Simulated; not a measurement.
Single-point calculation of Sr2CoSeO2

The run: single-point calculation of Sr2CoSeO2 (P1, 6 atoms in the cell). Method and program: DFT PBE, scalar-relativistic, plane waves, PAW, spin-polarised.

The structure derives from a Materials Project entry. Figures and captions count atoms from 1; the log counts them from 0 in places.

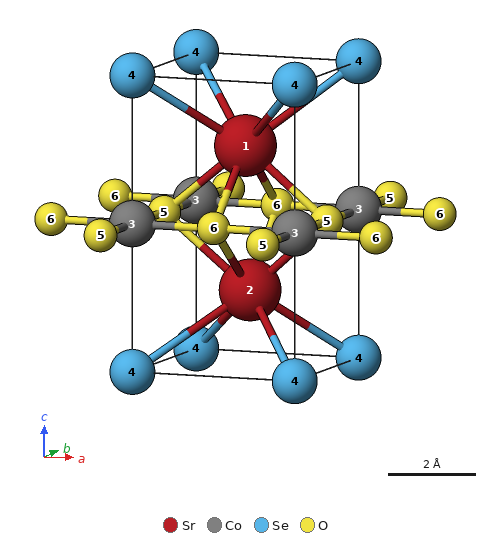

The input geometry (ball-and-stick view of the cell of the calculation, seen slightly off an axis; bonded neighbours outside the cell are drawn too; atoms are numbered from 1 in the order of the input). An atom can appear more than once, as a periodic image.

**Input**
```yaml
crystal:
  lattice:
    - [4.04131, 0.0, 0.0]
    - [0.0, 4.04131, 0.0]
    - [0.0, 0.0, 6.942435]
  atoms:
    - { symbol: Sr, position: [0.5, 0.5, 0.739598] }
    - { symbol: Sr, position: [0.5172056557, 0.5283646119, 0.2507125576] }
    - { symbol: Co, position: [0.0, 0.0, 0.5], spin: 2.07 }
    - { symbol: Se, position: [0.0, 0.0, 0.0], spin: 0.06 }
    - { symbol: O, position: [0.0, 0.5, 0.5], spin: 0.14 }
    - { symbol: O, position: [0.5, 0.0, 0.5], spin: 0.14 }
magnetization:
  spin_polarized: true
basis:
  ecutwfc: 420
  fft_grid_basis: typed
kpoints:
  mp_grid: { grid: [6, 6, 4] }
hamiltonian:
  xc: pbe
  pseudopotentials: { kind: paw }
scf:
  occupations: { method: gaussian, width: 0.05 }
output:
  forces: true
  stress: true
  eigenvalues: true
  bader: true
  write_density: true
  volumetric_format: npy
  populations: true
```

Run on 2 threads of Arm Neoverse N1, 98 GiB of memory available, shared host.

Launch command:
```bash
dft run input.yaml --threads 2 --pin off --max-ram 4096MiB --backend cpu --events-out ev --progress --plain --runs-dir out
```

**Log**
```
Engine: dft, aarch64-unknown-linux-gnu
Pseudopotentials: kind: paw
Pseudopotential: Sr, paw, valence charge 10, recommended cutoff 420 eV (normal), Sr.paw
Pseudopotential: Co, paw, valence charge 17, recommended cutoff 420 eV (normal), Co.paw
Pseudopotential: Se, paw, valence charge 16, recommended cutoff 420 eV (normal), Se.paw
Pseudopotential: O, paw, valence charge 6, recommended cutoff 420 eV (normal), O.paw
Functional definition: PBE
  parameter kappa = 0.804
  parameter beta = 0.06672455060314922
  exchange = pbe_x(kappa = kappa, mu = beta*pi^2/3)
  correlation = pbe_c(beta = beta)
Crystal: 6 atoms, lattice volume = 113.385 Å³
Basis set: ecut = 420 eV, 2239 PW (Γ), exchange–correlation on 60×60×96 points (8 copies of the dense FFT grid, shifted against one another)
Bands: 41, of which v1, the nominal top of the filled ones, is band 33 counted from 1 (32 counted from 0)
Symmetry: 1 space group operations
Space group: P1 (ITA 1), of the structure as read, at distance tolerance 4.8e-5 Å
Magnetic group: BNS 1.1 (UNI 1), of the structure as read, at distance tolerance 4.8e-5 Å
k-points: 76 of 144 (time reversal used)
Non-local potential: Sr, projectors of the file, l = 0: 3, l = 1: 2, l = 2: 2
Non-local potential: Co, projectors of the file, l = 0: 3, l = 1: 2, l = 2: 3, l = 3: 1
Non-local potential: Se, projectors of the file, l = 0: 2, l = 1: 2, l = 2: 3, l = 3: 1
Non-local potential: O, projectors of the file, l = 0: 2, l = 1: 2, l = 2: 1
PAW form: soft (Blöchl's): semilocal exchange-correlation on the pseudo side does not see the compensation charge
PAW one-centre angular grid: Sr, 110 points (default); XC on 64 Gauss nodes
PAW one-centre angular grid: Co, 590 points (default); XC on 64 Gauss nodes
PAW one-centre angular grid: Se, 590 points (default); XC on 64 Gauss nodes
PAW one-centre angular grid: O, 110 points (default); XC on 64 Gauss nodes
Initial density: superposition of atomic densities (chi_scale 0.1, normalization cell, long waves kept (reshape's long-wave potential 0.59 eV rms))
Starting moments: Σ|m| = 2.41 μB on 4 of 6 sites
Initial wavefunctions: pseudopotential atomic-orbital guess
Functional: x = pbe(κ = 0.804, μ = 0.2195149727645171), c = pbe(β = 0.06672455060314922)
SCF iter   1: F=—  HF=-18830.315790 eV  |F-HF|=—  |Δ(HF+E_count)|=         —  Δρ=1.04e-1 (↑6.26e-2 ↓1.04e-1)  dr2=5.39e1  dr2_m=1.23e0  M=2.830 μB ∫|m|=3.062 μB  β_m=0.30  ethr=3.10e-3  ⟨swp⟩=9.6  Hψ=32035  notcnv=0
Mixer restart at iter 1: flushing history
preconditioner: auto → Kerker (q_TF=auto, 2.487 Å⁻¹)  [metal: Δε(μ)=0.002 eV  Ē_g=11.582 eV  σ=0.050 eV  W_gap=0.03  n_scr=36 (ndim 8)  ℏωp=22.9 eV  f_vac=0.000  D(μ)=5.36/eV (n_scr^D=46)]
spin=Collinear: Kerker preconditioning applied to the charge; magnetization (m = ρ↑ − ρ↓) channel mixes plain (no charge-response kernel on spin).
SCF iter   2: F=—  HF=-18824.043913 eV  |F-HF|=—  |Δ(HF+E_count)|=    6.27e0  Δρ=3.31e-2 (↑3.31e-2 ↓3.20e-2)  dr2=1.55e1  dr2_m=1.57e-1  M=2.281 μB ∫|m|=2.713 μB  β_m=0.37  ethr=3.10e-3  ⟨swp⟩=3.1  Hψ=14254  notcnv=0  defer=314
SCF iter   3: F=—  HF=-18822.508905 eV  |F-HF|=—  |Δ(HF+E_count)|=    1.54e0  Δρ=2.00e-2 (↑1.98e-2 ↓2.00e-2)  dr2=3.98e0  dr2_m=1.94e-1  M=2.542 μB ∫|m|=2.860 μB  β_m=0.44  ethr=3.10e-3  ⟨swp⟩=3.1  Hψ=11314  notcnv=0  defer=345
SCF iter   4: F=—  HF=-18824.033654 eV  |F-HF|=—  |Δ(HF+E_count)|=    1.52e0  Δρ=1.20e-2 (↑1.00e-2 ↓1.20e-2)  dr2=1.33e0  dr2_m=1.72e-2  M=2.500 μB ∫|m|=2.698 μB  β_m=0.56  ethr=3.10e-3  ⟨swp⟩=3.2  Hψ=9667  notcnv=0  defer=333
SCF iter   5: F=—  HF=-18824.397234 eV  |F-HF|=—  |Δ(HF+E_count)|=   3.64e-1  Δρ=9.29e-3 (↑4.95e-3 ↓9.29e-3)  dr2=3.61e-1  dr2_m=1.99e-2  M=2.500 μB ∫|m|=2.642 μB  β_m=0.75  ethr=2.05e-3  ⟨swp⟩=3.0  Hψ=10054  notcnv=0  defer=333
SCF iter   6: F=—  HF=-18824.359145 eV  |F-HF|=—  |Δ(HF+E_count)|=   3.81e-2  Δρ=5.05e-3 (↑4.58e-3 ↓5.05e-3)  dr2=8.82e-2  dr2_m=1.62e-2  M=2.500 μB ∫|m|=2.633 μB  β_m=0.88  ethr=5.55e-4  ⟨swp⟩=3.3  Hψ=9548  notcnv=0  defer=348
SCF iter   7: F=—  HF=-18824.371174 eV  |F-HF|=—  |Δ(HF+E_count)|=   1.20e-2  Δρ=1.55e-3 (↑1.54e-3 ↓1.55e-3)  dr2=2.44e-2  dr2_m=1.79e-4  M=2.500 μB ∫|m|=2.632 μB  β_m=0.93  ethr=1.36e-4  ⟨swp⟩=3.0  Hψ=9244  notcnv=0  defer=348
SCF iter   8: F=—  HF=-18824.367171 eV  |F-HF|=—  |Δ(HF+E_count)|=   4.00e-3  Δρ=8.71e-4 (↑6.81e-4 ↓8.71e-4)  dr2=7.05e-3  dr2_m=5.85e-5  M=2.500 μB ∫|m|=2.630 μB  β_m=0.97  ethr=3.76e-5  ⟨swp⟩=1.6  Hψ=6930  notcnv=0  defer=347
SCF iter   9: F=—  HF=-18824.366716 eV  |F-HF|=—  |Δ(HF+E_count)|=   4.55e-4  Δρ=3.91e-4 (↑3.05e-4 ↓3.91e-4)  dr2=9.11e-4  dr2_m=1.82e-5  M=2.500 μB ∫|m|=2.628 μB  β_m=0.98  ethr=1.08e-5  ⟨swp⟩=2.6  Hψ=9839  notcnv=0  defer=342
SCF iter  10: F=—  HF=-18824.366780 eV  |F-HF|=—  |Δ(HF+E_count)|=   6.45e-5  Δρ=3.62e-4 (↑3.62e-4 ↓3.00e-4)  dr2=3.95e-4  dr2_m=3.73e-6  M=2.500 μB ∫|m|=2.628 μB  β_m=0.85  ethr=1.40e-6  ⟨swp⟩=2.1  Hψ=10652  notcnv=0  defer=341
SCF iter  11: F=—  HF=-18824.366737 eV  |F-HF|=—  |Δ(HF+E_count)|=   4.31e-5  Δρ=1.51e-4 (↑1.01e-4 ↓1.51e-4)  dr2=6.10e-5  dr2_m=1.80e-6  M=2.500 μB ∫|m|=2.628 μB  β_m=0.91  ethr=6.07e-7  ⟨swp⟩=2.0  Hψ=10569  notcnv=0  defer=339
SCF iter  12: F=—  HF=-18824.366295 eV  |F-HF|=—  |Δ(HF+E_count)|=   4.42e-4  Δρ=6.71e-5 (↑4.85e-5 ↓6.71e-5)  dr2=9.97e-6  dr2_m=2.47e-7  M=2.500 μB ∫|m|=2.627 μB  β_m=0.91  ethr=9.38e-8  ⟨swp⟩=2.0  Hψ=11165  notcnv=0  defer=339
SCF iter  13: F=—  HF=-18824.366297 eV  |F-HF|=—  |Δ(HF+E_count)|=   1.73e-6  Δρ=2.39e-5 (↑2.39e-5 ↓2.26e-5)  dr2=1.95e-6  dr2_m=1.25e-7  M=2.500 μB ∫|m|=2.627 μB  β_m=0.83  ethr=1.53e-8  ⟨swp⟩=2.0  Hψ=11232  notcnv=0  defer=339
SCF iter  14: F=—  HF=-18824.366297 eV  |F-HF|=—  |Δ(HF+E_count)|=   3.77e-9  Δρ=2.75e-5 (↑1.41e-5 ↓2.75e-5)  dr2=1.25e-6  dr2_m=7.28e-8  M=2.500 μB ∫|m|=2.627 μB  β_m=0.92  ethr=3.01e-9  ⟨swp⟩=2.0  Hψ=11191  notcnv=0  defer=339
SCF iter  15: F=—  HF=-18824.366297 eV  |F-HF|=—  |Δ(HF+E_count)|=   1.01e-7  Δρ=1.06e-5 (↑6.61e-6 ↓1.06e-5)  dr2=1.92e-7  dr2_m=1.42e-8  M=2.500 μB ∫|m|=2.627 μB  β_m=0.96  ethr=1.92e-9  ⟨swp⟩=2.0  Hψ=7833  notcnv=0  defer=339
SCF iter  16: F=—  HF=-18824.366297 eV  |F-HF|=—  |Δ(HF+E_count)|=   7.21e-8  Δρ=6.63e-6 (↑9.74e-7 ↓6.63e-6)  dr2=1.60e-8  dr2_m=1.07e-8  M=2.500 μB ∫|m|=2.627 μB  β_m=0.98  ethr=2.95e-10  ⟨swp⟩=2.0  Hψ=11168  notcnv=0  defer=339
SCF iter  17: F=-18824.366297 eV  HF=-18824.366297 eV  |F-HF|=3.59e-9  |Δ(HF+E_count)|=   4.63e-8  Δρ=4.81e-6 (↑9.59e-7 ↓4.81e-6)  dr2=1.04e-8  dr2_m=5.12e-9  M=2.500 μB ∫|m|=2.627 μB  ethr=2.46e-11  ⟨swp⟩=11.3  Hψ=26658  notcnv=0
SCF 1 converged in 17 iterations: F = -18824.366297 eV  dr2 = 1.04e-8
  greatest PAW one-centre occupation: 1.003 electrons in one spin orbital (limit 2), on the Co atom at site 2 (counted from 0), in its partial waves of l = 1
```

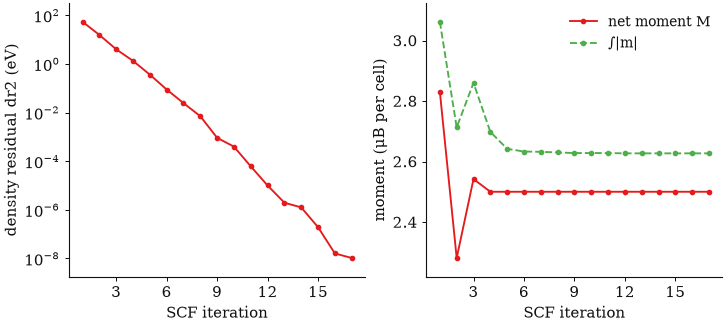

Convergence of the self-consistent field: density residual dr2 and magnetic moment against the SCF iteration. The residual falls at every step. The net moment goes from 2.8 to 2.5 μB per cell.

```
SCF converged after 17 iterations
Magnetization: 2.5000 μB (33.7500 up, 31.2500 down)
Absolute magnetization: 2.6259 μB (∫|ρ↑−ρ↓|, with the PAW one-centre terms)
Spin contamination: 0.0313 ħ² per cell (⟨S²⟩ above its minimum at these occupations)
Per-site moments (μB) at R_I (Å): [(-0.0031758513123497597, 1.0796098832556604), (-0.0029567536722871057, 1.0623741867893062), (2.0730880802703253, 0.8335201875), (0.04896158974544637, 1.3346998317652319), (0.13762726291815716, 0.8335201875), (0.13694440867264546, 0.8335201875)]
Free energy (F): -18824.366297 eV
Harris-Foulkes:  -18824.366297 eV  (|F-HF|=3.59e-9)
Internal energy: -18824.363250 eV  (E = F + TS)
E sigma→0 (E₀):  -18824.364774 eV
Entropy (-TS):   -0.003047 eV (-0.508 meV/atom)
Fermi energy:    9.438705 eV
--- Per-component energies (eV) ---
  E_band       = -903.970093
  E_kinetic    = 1403.416411
  E_local      = -8888.937761  (includes V_loc(G=0)·N_el)
  E_nonlocal   = 364.853495
  E_hartree    = 3726.837883
  E_xc         = -756.019823
  E_vxc        = -813.853174  (∫ρ·V_xc dr)
  E_paw        = -9132.798836  (= ΣΔE_a)
  E_vpaw       = -423.126089  (= ΣTr[D̂ρ^β])
  E_aug_tail   = 0.004367  (compensation charges beyond the density's cutoff)
  E_ewald      = -5541.718984
  E_smearing   = -0.003047  (= −TS)
  E_closure    = 0.000000  (closes the sum)
  Σ components = -18824.366297   (vs F -18824.366297, Δ=0.00e0)
--- Forces (eV/Å), atoms counted from 1 ---
  atom   1  Sr    -0.03087925    -0.05104354    -0.23823742
  atom   2  Sr    -0.15362106    -0.25348285     0.37176062
  atom   3  Co     0.07160049     0.11712103    -0.02919554
  atom   4  Se     0.04961400     0.07917932    -0.04011437
  atom   5  O      0.03029090     0.05539081    -0.03982578
  atom   6  O      0.03299507     0.05283347    -0.02438236
  max |Σ_I F_I| component: 5.15e-6 eV/Å
--- Stress (GPa, compression-positive) ---
       -6.236243       0.060104       0.207338
        0.060103      -6.225524       0.354898
        0.207335       0.354896       0.003852
  P = ⅓ Tr σ = -4.1526 GPa (-41.526 kbar)
--- Band table (eV; the first three rows and the last of 152) ---
  k-point 0 ↑: bands = ["-87.1232", "-50.6492", "-50.6401", "-49.8869", "-37.2244", "-37.2160", "-37.2157", "-37.1827", "-37.1803", "-25.3953", "-25.2957", "-9.7307", "-8.3490", "-7.3680", "-7.3502", "-7.2347", "-7.2226", "-7.1863", "-7.0844", "-2.5564", "4.5820", "4.5846", "4.6906", "6.0334", "6.5524", "6.8198", "6.8231", "6.8361", "6.8491", "7.1019", "7.1263", "7.6405", "8.3658", "8.3689", "10.9254", "11.4685", "12.0030", "14.4857", "14.7356", "15.0923", "15.3815"]
  k-point 1 ↑: bands = ["-87.1232", "-50.6492", "-50.6401", "-49.8869", "-37.2244", "-37.2160", "-37.2157", "-37.1827", "-37.1803", "-25.3891", "-25.3022", "-9.7051", "-8.3490", "-7.4003", "-7.3473", "-7.3354", "-7.2422", "-7.2361", "-6.9137", "-2.5678", "4.5891", "4.5914", "4.8850", "6.0242", "6.5468", "6.5615", "6.8275", "6.8409", "6.8501", "6.8554", "7.1019", "7.8614", "8.3309", "8.3351", "11.4679", "11.8676", "12.2593", "14.0009", "14.3614", "14.7400", "15.1575"]
  k-point 2 ↑: bands = ["-87.1232", "-50.6492", "-50.6401", "-49.8869", "-37.2244", "-37.2160", "-37.2157", "-37.1827", "-37.1803", "-25.3817", "-25.3098", "-9.6786", "-8.3489", "-7.5056", "-7.3366", "-7.3179", "-7.2580", "-7.2552", "-6.8313", "-2.5791", "4.5951", "4.5974", "5.2134", "6.0026", "6.0164", "6.5527", "6.8275", "6.8426", "6.8730", "6.8758", "7.1019", "7.9537", "8.2944", "8.2998", "12.2417", "12.7522", "12.8673", "13.0091", "13.3182", "14.2144", "15.2585"]
  k-point 75 ↓: bands = ["-84.5558", "-47.9724", "-47.9694", "-47.7145", "-37.2130", "-37.2071", "-37.2067", "-37.1822", "-37.1794", "-25.3604", "-25.2885", "-8.9355", "-8.9190", "-7.5839", "-7.4940", "-7.4923", "-7.3904", "-6.7336", "-6.7269", "-2.1811", "2.8661", "4.5499", "4.7573", "5.8224", "5.8273", "6.5940", "6.5976", "6.9700", "7.6045", "9.7992", "9.8254", "9.9251", "9.9467", "11.4589", "12.2675", "12.6900", "14.1887", "14.2081", "15.6986", "15.7231", "15.7723"]
--- Löwdin populations: 6 sites ---
  site symbol       q [e]    m [muB]
     0     Sr      8.3805    -0.0031
     1     Sr      8.3849    -0.0033
     2     Co     16.1230     2.1209
     3     Se     17.2241     0.0619
     4      O      7.0973     0.1796
     5      O      7.0979     0.1788
  spilling = 0.010650 (of n_electrons = 65.000000)
--- Bader charges: 6 sites ---
  site symbol  charge [e]  shift [e]    m [muB]
     0     Sr      1.4972     0.0000    -0.0085
     1     Sr      1.4944     0.0000    -0.0083
     2     Co      0.9624     0.0005     2.1799
     3     Se     -1.3936     0.0000     0.0419
     4      O     -1.2801     0.0002     0.1479
     5      O     -1.2803     0.0003     0.1472
  estimated error of the sums over rays = 4.6e-4 e
```

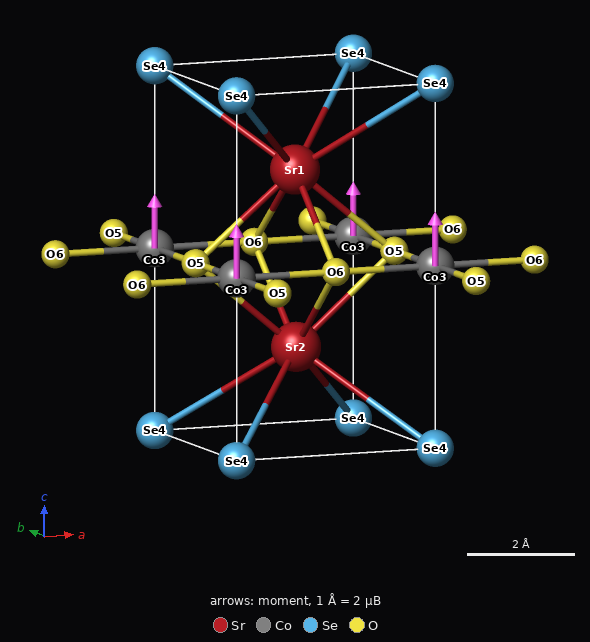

Magnetic moments of the sites as pink arrows (ball-and-stick view of the cell of the calculation, seen slightly off an axis; bonded neighbours outside the cell are drawn too; atoms are numbered from 1 in the order of the input); small moments hardly show. The run is collinear, so the axis drawn is arbitrary. Site moments: Co3 (2.07 μB); O5, O6 (0.14 μB). They are counted near the atoms and needn't add up to the moment of the cell.

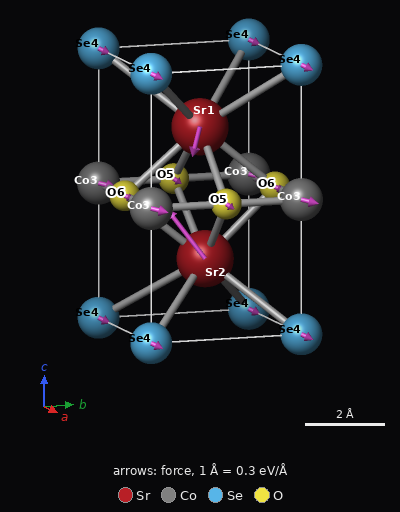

Forces on the atoms as pink arrows (ball-and-stick view of the cell of the calculation, seen slightly off an axis; atoms are numbered from 1 in the order of the input). The largest act on Sr2 (0.48 eV/Å); Sr1 (0.25 eV/Å). The geometry is not a stationary point of this energy.

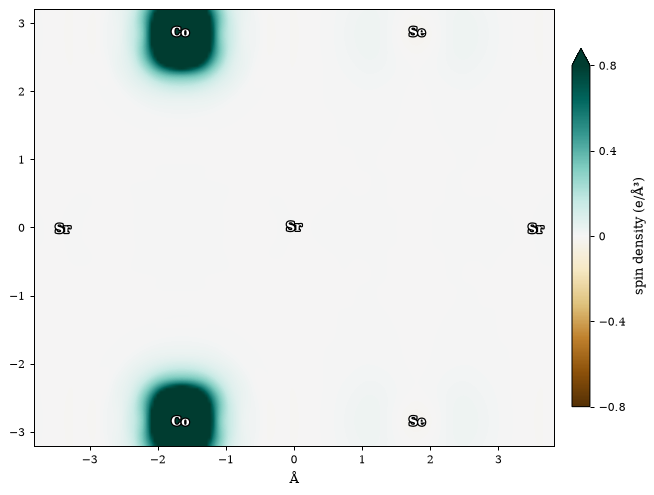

Spin density (up minus down) on the (110) plane of the conventional cell. Atoms in the plane: Sr, Co and Se. The cell of the calculation (6 atoms) carries 2.5 μB net. The fields are those of the smooth PAW valence density.

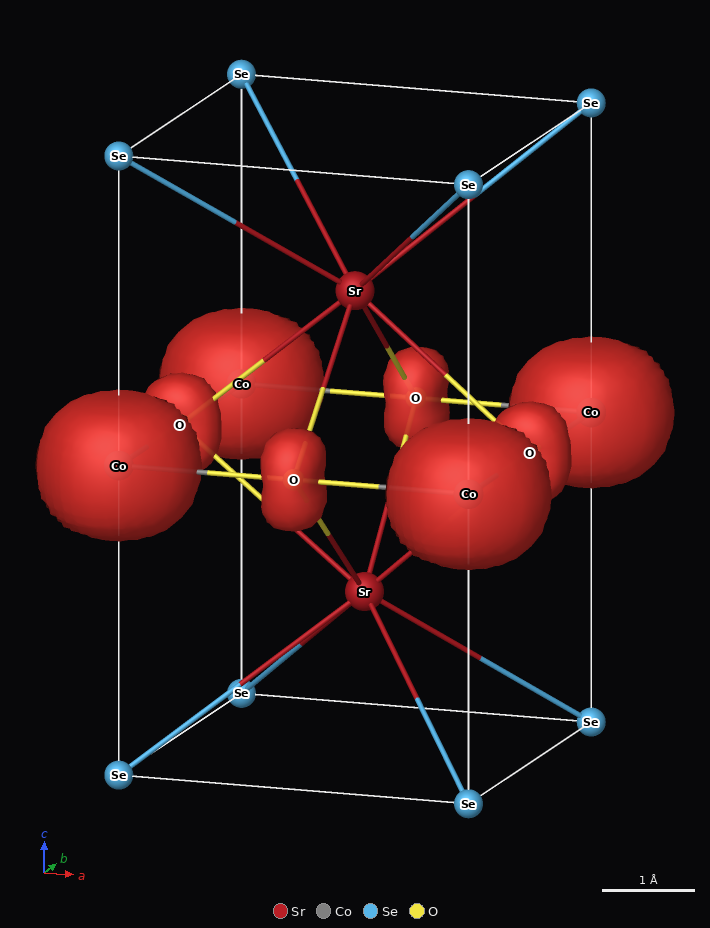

Isosurfaces of the magnetisation density (up minus down) at +0.1 (red) and −0.1 e/Å³ (blue), seen slightly off an axis. Sticks mark near contacts. The outline is the cell set on symmetry axes. The cell of the calculation (6 atoms) carries 2.5 μB net. Only one sign reaches the isovalue.

**Summary**

| quantity | value |
| --- | --- |
| outcome | converged |
| space group (tolerance 0.01 Å) | P1 (1) |
| electrons treated | 65 |
| free energy | −18824.3663 eV |
| Fermi energy | 9.439 eV |
| gap on the k-point mesh | none (metallic) |
| net moment of the cell | 2.50 μB |
| integrated absolute moment | 2.63 μB |
| pressure | −4.15 GPa |
| largest force (length of the vector) | 0.475 eV/Å |
| wall time | 2.9 min (CPU time 5.6 min) |
| peak memory | 0.73 GiB |
